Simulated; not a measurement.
## Cost against accuracy in the optics of SrBiClO2 (model structure)

How far do the settings move the optical read-outs of SrBiClO2 (model structure)? The cell was made here by substitution or stacking, whether or not such a phase is known.

Main program and level: unnamed code; DFT, PBE, plane-wave PAW, default files, scalar-relativistic, independent-particle optical response without local fields.

### 1. Set-up

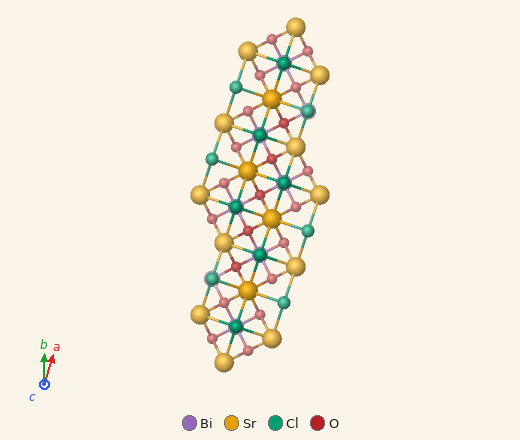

Start, viewed from above; bismuth purple, strontium orange, chlorine teal, oxygen red. 2×1×1 cells are drawn. Some periodic images of atoms are drawn too.

The cell holds 5 atoms: 1 Bi, 1 Sr, 1 Cl and 2 O. Cell: a = 5.619 Å, b = 8.884 Å, c = 32.054 Å, α = 90.0°, β = 90.0°, γ = 18.4°. All Ba replaced by Sr in a single layer of BaBiClO2. Vacuum lies along c. The height across the vacuum is the one that the program set for its solve, not the one typed.

### 2. Relaxation

Spectra hang on bond lengths, so the cell is first brought to its minimum.

This step: DFT, PBE, plane-wave PAW, default files, scalar-relativistic, relaxation.

Input file input.yaml:

```yaml
crystal:
  lattice:
    - [5.61868564, 0.0, 0.0]
    - [8.42802845, 2.80934282, 0.0]
    - [0.0, 0.0, 20.25540317]
  atoms:
    - { symbol: Bi, position: [0.0, 0.0, 0.39812349] }
    - { symbol: Sr, position: [0.5, 0.0, 0.52331629] }
    - { symbol: Cl, position: [0.0, 0.0, 0.60187651] }
    - { symbol: O, position: [0.5, 0.5, 0.44357986] }
    - { symbol: O, position: [0.0, 0.5, 0.44357986] }
  periodic: [true, true, false]
kpoints:
  mp_grid: { grid: [15, 15, 1] }
scf:
  occupations: { method: fermi_dirac, width: 0.05 }
hamiltonian:
  xc: pbe
  pseudopotentials: { kind: paw }
output:
  forces: true
  stress: true
relax:
  f_tol: 0.02
  max_steps: 50
  cell: {}
```

Started as:

```
> dft run input.yaml --threads 4 --pin off --max-ram 8192MiB --backend cpu --events-out ev --progress --plain --runs-dir out
```

Numbers of over 12 decimals in the logs are rounded to 6 here.

What it wrote:

```text
[...]
cell:  # Å, volume = 512.8526 Å³
    - [5.656774, 1.0067792377022818e-8, 0]
    - [8.485161, 2.828387, 0]
    - [0, 0, 32.054199]
  atoms:
    - { symbol: Bi, position: [0, 0, 0.254137] }
    - { symbol: Sr, position: [0.5, 0, 0.332671] }
    - { symbol: Cl, position: [0, 0, 0.370254] }
    - { symbol: O, position: [0.500000, 0.5, 0.283072] }
    - { symbol: O, position: [1.1102230246251565e-16, 0.5, 0.283072] }
[key lines of the parts left out:]
SCF converged after 7 iterations
Free energy (F): -18159.747501 eV
Fermi energy:    -4.739727 eV
P = ½ c Tr σ = 0.0322 N/m
```

It took 34 s on 4 threads of AMD EPYC 9R45, shared host; peak memory 1 GiB; 2.2 min of CPU time.

With the open boundary the program solves in a cell lengthened to 32.1 Å along the normal; volumes below are of that cell.

Step by step:

```
step  energy less that of the first step (eV)  largest force component (eV/Å)  volume (Å³)
   1                                   0.0000                          0.9872       505.97
   2                                  -0.1608                          0.3425       506.92
   3                                  -0.1947                          0.0542       512.13
   4                                  -0.1952                          0.0070       512.32
  5*                                  -0.1975                          0.0071       512.32
   6                                  -0.1974                          0.0012       512.85
  7*                                  -0.1975                          0.0012       512.85
```

Relaxation steps marked * repeat the geometry before them on a plane-wave basis chosen anew for their cell, so energy and pressure can jump there.

The run keeps the 8 symmetry operations that it works with, so distortions that break them were not tested.

```
cell as run  before  after  change
      a (Å)   5.619  5.657  +0.7 %
      b (Å)   8.884  8.944  +0.7 %
```

The atoms that moved most (Å, along periodic axes as changes of fractional coordinates times the final cell, across vacuum about the mean position):

```
atom     dx     dy      dz  length
 Cl3  0.000  0.000  -0.323   0.323
  O4  0.000  0.000   0.089   0.089
  O5  0.000  0.000   0.089   0.089
 Bi1  0.000  0.000   0.082   0.082
 Sr2  0.000  0.000   0.064   0.064
```

The relaxation ends with a largest force component of 0.0012 eV/Å.

### 3. Spectrum

With the density converged, the vertical transitions are summed over the zone.

This step: DFT, PBE, plane-wave PAW, default files, scalar-relativistic, independent-particle optical response without local fields.

Input file input.yaml:

```yaml
crystal:
  lattice:
    - [5.6567740252, 1.01e-08, 0.0]
    - [8.4851610328, 2.8283870277, 0.0]
    - [0.0, 0.0, 32.0541991344]
  atoms:
    - { symbol: Bi, position: [0.0, 0.0, 0.2541370684] }
    - { symbol: Sr, position: [0.5, 0.0, 0.3326709727] }
    - { symbol: Cl, position: [0.0, 0.0, 0.3702543255] }
    - { symbol: O, position: [0.5, 0.5, 0.2830720502] }
    - { symbol: O, position: [0.0, 0.5, 0.2830720502] }
  periodic: [true, true, false]
kpoints:
  mp_grid: { grid: [15, 15, 1] }
scf:
  occupations: { method: fixed }
hamiltonian:
  xc: pbe
  pseudopotentials: { kind: paw }
output:
  optics:
    e_range: [0, 20]
    de: 0.05
    sigma: 0.1
    nscf_kmesh: { grid: [20, 20, 1] }
    bands: { spectra_wanted_up_to: 20 }
```

What it wrote:

```text
[...]
Crystal: 5 atoms, lattice volume = 512.853 Å³
Basis set: ecut = 420 eV, 10043 PW (Γ), FFT grids on a1−a2, 2a1−a2, a3
Bands: 27, of which v1, the nominal top of the filled ones, is band 22 counted from 1 (21 counted from 0)
[...]
k-points: 36 of 225
[...]
SCF 1 converged in 11 iterations: F = -18159.747575 eV  dr2 = 7.52e-12
[...]
SCF converged after 11 iterations
Free energy (F): -18159.747575 eV
[...]
Fermi energy:    -5.297952 eV
[...]
(head of the table of spectra)
# eps_inf(xx yy zz) = 1.850522 1.850522 1.620191
# eps_inf_bands = all
# eps_inf_summed_bands(xx yy zz) = 1.839091 1.839091 1.608231
# eps_inf_completed(xx yy zz) = 1.850522 1.850522 1.620191
# k_sum = mesh_cells
# eps2_relative_error = 0.0051
# eps_inf_relative_error = 0.0045
# f_sum_n_eff(xx yy zz) = 33.771977 33.771977 33.498879 of n_electrons = 44.000000
# f_sum_n_eff_momentum_only(xx yy zz) = 30.652866 30.652866 30.594972
# n_bands = 167
# n_bands_set_by = photon_energy
# valid_up_to_ev = 28.310097
# evaluated_top_ev = 63.000000
# all_electron_strengths = true
# band_completion = completed
# lanczos_steps = 5
# wanted_up_to_ev = 20.000000
# change_inside_cells = 0.0001 (estimated)
```

Wall time 2.7 min (4 threads); peak memory 3.8 GiB; 10 min of CPU time.

Read-outs, printed or worked out from the files:

- static polarisability along x: 2.170 Å
- onset (0.5 % absorbance, or the direct gap if higher): 1.681 eV
- strongest absorbance peak: 9.104 eV
- peak absorbance: 13.39 %
- least direct gap on the mesh: 1.532 eV
- bands summed: 167
- spectra valid up to: 28.31 eV
- program's estimate of the k-sum error in Im epsilon: 0.51 %
- electrons in the f-sum: 33.77

The absorbance of the free sheet, E ∥ x or y has structure finer than the step of the table below, so its rows give means over 1 eV, whole bins alone (the curve runs from 0 to 20 eV). Peaks (eV: height): 4.4: 7.40, 4.8: 7.34, 5.5: 11.1, 7.6: 10.3, 9.1: 13.4, 14.3: 8.83, 17.4: 6.63.

Table of absorbance of the free sheet, E ∥ x or y by photon energy; means over each step:

```
photon energy (eV)  absorbance of the free sheet, E ∥ x or y (%)
                 1                                       0.00364
                 2                                         0.722
                 3                                         0.662
                 4                                          4.21
                 5                                          7.35
                 6                                          9.47
                 7                                          8.13
                 8                                          9.42
                 9                                          10.6
                10                                          8.10
                11                                          6.27
                12                                          5.67
                13                                          6.18
                14                                          7.43
                15                                          6.74
                16                                          5.35
                17                                          5.95
                18                                          5.62
                19                                          3.78
```

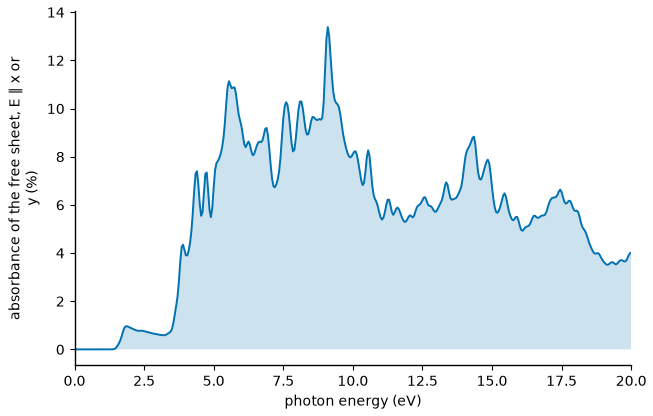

Absorbance of the free sheet, E ∥ x or y, plotted against photon energy.

### 4. Functional PBEsol

Another local or semilocal functional on the same cell shows how much of the result is the choice of functional.

This step: DFT, PBEsol, plane-wave PAW, default files, scalar-relativistic, independent-particle optical response without local fields.

Edit input.yaml of step 3 so:

```diff
@@ -17,3 +17,3 @@
 hamiltonian:
-  xc: pbe
+  xc: pbesol
   pseudopotentials: { kind: paw }
```

What it wrote:

```text
[...]
Crystal: 5 atoms, lattice volume = 512.853 Å³
Basis set: ecut = 420 eV, 10043 PW (Γ), FFT grids on a1−a2, 2a1−a2, a3
Bands: 27, of which v1, the nominal top of the filled ones, is band 22 counted from 1 (21 counted from 0)
[...]
k-points: 36 of 225
[...]
SCF 1 converged in 12 iterations: F = -17921.285991 eV  dr2 = 1.02e-12
[...]
SCF converged after 12 iterations
Free energy (F): -17921.285991 eV
[...]
Fermi energy:    -5.337265 eV
[...]
(head of the table of spectra)
# eps_inf(xx yy zz) = 1.866244 1.866244 1.622972
# eps_inf_bands = all
# eps_inf_summed_bands(xx yy zz) = 1.854940 1.854940 1.611124
# eps_inf_completed(xx yy zz) = 1.866244 1.866244 1.622972
# k_sum = mesh_cells
# eps2_relative_error = 0.0053
# eps_inf_relative_error = 0.0044
# f_sum_n_eff(xx yy zz) = 33.875717 33.875717 33.584903 of n_electrons = 44.000000
# f_sum_n_eff_momentum_only(xx yy zz) = 30.763085 30.763085 30.702629
# n_bands = 167
# n_bands_set_by = photon_energy
# valid_up_to_ev = 28.328719
# evaluated_top_ev = 62.900000
# all_electron_strengths = true
# band_completion = completed
# lanczos_steps = 5
# wanted_up_to_ev = 20.000000
# change_inside_cells = 0.0001 (estimated)
```

Run time: 2.7 min. Hardware: 4 threads; peak memory 3.8 GiB.

Numbers from this step:

- static polarisability along x: 2.210 Å
- onset (0.5 % absorbance, or the direct gap if higher): 1.687 eV
- strongest absorbance peak: 9.033 eV
- peak absorbance: 13.50 %
- least direct gap on the mesh: 1.529 eV
- spectra valid up to: 28.33 eV
- program's estimate of the k-sum error in Im epsilon: 0.53 %
- electrons in the f-sum: 33.88

The absorbance of the free sheet has structure finer than the step of the table below, so its rows give means over 1 eV, whole bins alone (the curve runs from 0 to 20 eV). Peaks (eV: height): base run 4.4: 7.40, 4.8: 7.34, 5.5: 11.1, 7.6: 10.3, 9.1: 13.4, 14.3: 8.83, 17.4: 6.63; functional PBEsol 4.7: 7.82, 5.5: 11.6, 7.6: 10.9, 9.1: 13.5, 14.4: 8.64.

The runs together. Table of absorbance of the free sheet by photon energy; means over each step:

```
photon energy (eV)  base run (%)  functional PBEsol (%)
                 1       0.00364                0.00387
                 2         0.722                  0.734
                 3         0.662                  0.720
                 4          4.21                   4.31
                 5          7.35                   7.30
                 6          9.47                   9.77
                 7          8.13                   8.51
                 8          9.42                   9.77
                 9          10.6                   10.6
                10          8.10                   8.06
                11          6.27                   6.14
                12          5.67                   5.76
                13          6.18                   6.30
                14          7.43                   7.48
                15          6.74                   6.63
                16          5.35                   5.33
                17          5.95                   6.00
                18          5.62                   5.44
                19          3.78                   3.70
```

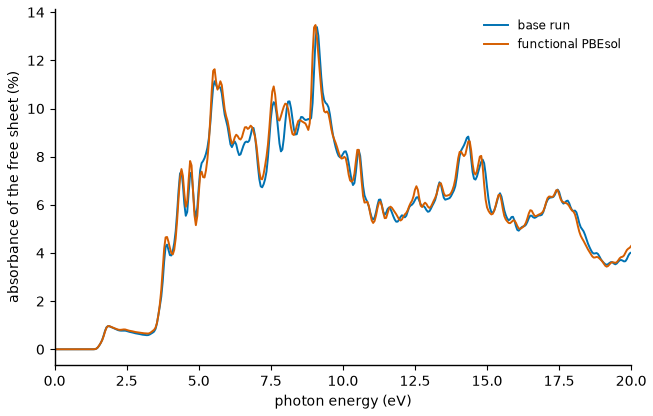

Absorbance of the free sheet against photon energy.

The static polarisability goes from 2.17 to 2.21 Å, the least direct gap stays at 1.53 eV, the onset goes from 1.68 to 1.69 eV and the strongest peak goes from 9.10 to 9.03 eV, at about the same cost.

### 5. Summary of results

```yaml
static_polarisability_along_x: 2.17 Å
onset_0p5_absorbance_or_the_direct_gap_if_higher: 1.68 eV
strongest_absorbance_peak: 9.10 eV
peak_absorbance: 13.4 %
```

The static polarisability moves in “functional PBEsol” (+2 %). In the base run the highest peak of the absorbance is 13.4 % of normally incident light, at 9.10 eV (E ∥ x, up to 20 eV). Excitons and phonon-assisted transitions are missing, and so are local fields; PBE gaps are as a rule too small, which pulls the onset down and the polarisability up, while the missing spin-orbit coupling works the other way with such heavy atoms. In the base run ε includes the program's bounded estimate of what the bands above those summed add. Spin-orbit coupling is left out although heavy atoms are present. In the base run the cell is 32.1 Å high, and the in-plane polarisability is (ε − 1) times that height over 4π; a run in another cell uses its own height.

[Logs are printed without paths, hosts, clocks, repeated set-up lines and the standing remarks that a program may print on its own settings, such as how far it seeks lower states.]

[Hosts, paths, dates, database ids (printed as entryN), source tags and the programs' standing remarks are cut or masked in the printed files.]
